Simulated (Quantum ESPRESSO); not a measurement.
# Photoemission and inverse photoemission of 1T-ZrS₂ monolayer

1T-ZrS₂ monolayer; a = 3.630 Å in the plane. Computed with PBEsol in Quantum ESPRESSO (a plane-wave cutoff of 544 eV and 12 × 12 × 1 k-points). Each shell's density of states is weighted with its atomic cross section and its angular factor (linearly polarised light, analyser at 10°) and broadened (Gaussian of 0.15 eV, Lorentzian of 0.2 eV growing by 0.05 eV per eV of depth). Atoms further below the surface count less. The inverse spectrum is the broadened density of empty states without matrix elements.

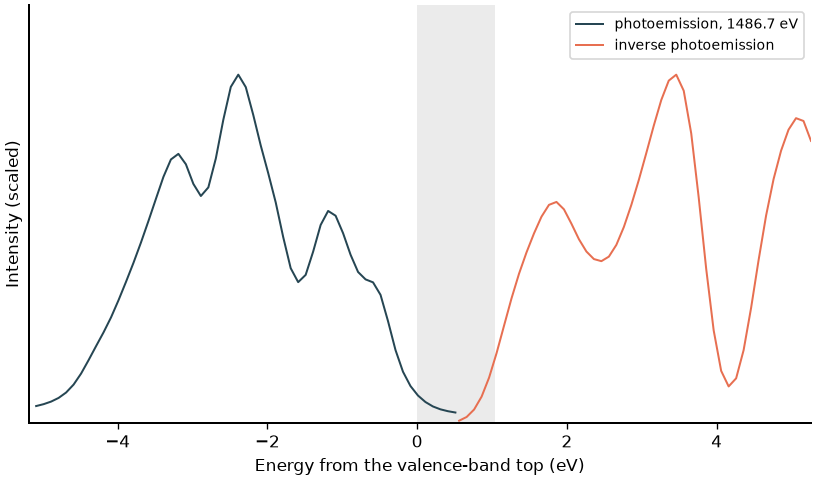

The levels leave a gap of 1.0 eV (shaded). Read at a tenth of each curve's maximum in the plot, the two spectra stand 1.0 eV apart: broadening carries the inverse edge 0.1 eV into the gap. By the density of states the highest filled states are mainly S 3p (90 %); the lowest empty ones are mainly Zr 4d (75 %) with S 3p (19 %).

PBEsol as a rule gives too small a gap.

Wall times in the study that this comes from, which may hold more runs than are used here (PBEsol, ZrS2, 3 atoms, k-mesh 12×12×1, cutoff 544.2 eV), all on 4 MPI ranks of Arm Neoverse V2, shared host:

| program | run | wall time |
| --- | --- | --- |
| Quantum ESPRESSO's pw.x | SCF | 24 s |
| Quantum ESPRESSO's projwfc.x | projections | 1 s |

Each time is that of one step. Some steps read the files of earlier runs, which need not all be listed here.

[This study's Quantum ESPRESSO runs used version 7.5.]
